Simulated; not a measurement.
# GdAl₂Ge₂: which moments are parallel?

GdAl₂Ge₂ (space group C2/m, No. 12). Collinear spins, PBEsol+U. Red arrows stand for moments up, blue ones for moments down; the arrows' direction in space is only a way to draw them. Other atoms are drawn small. Thin lines mark a cell that repeats in the calculation.

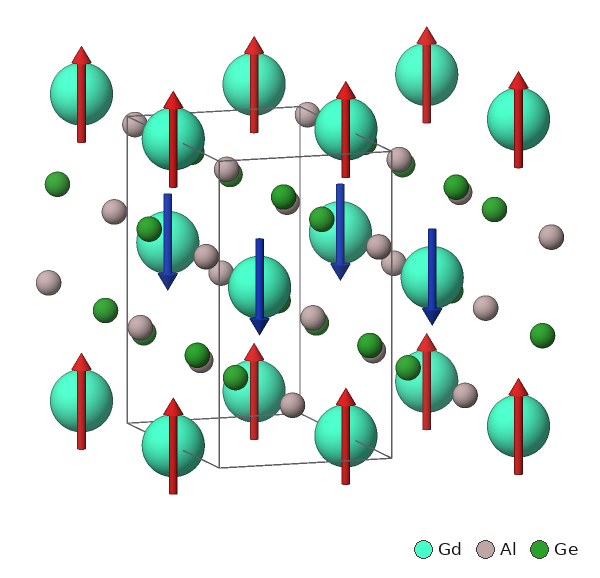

The Gd atoms carry 7.10 μB each, as the program attributes them to the atoms. Counted once each, as many moments point up as down, so the order is antiferromagnetic; the picture shows some atoms more than once. Seen from any one Gd atom, all four Gd at 4.23 Å are antiparallel; both Gd at 4.27 Å are parallel; both Gd at 6.74 Å are parallel. Whether this order is the lowest in energy takes runs of other orders to tell.

Measured cost: 52 s on 4 threads of Arm Neoverse V2, shared host (SCF, PBEsol+U, spin-polarised, GdAl2Ge2, 10 atoms, k-mesh 6×12×6, cutoff 420 eV).
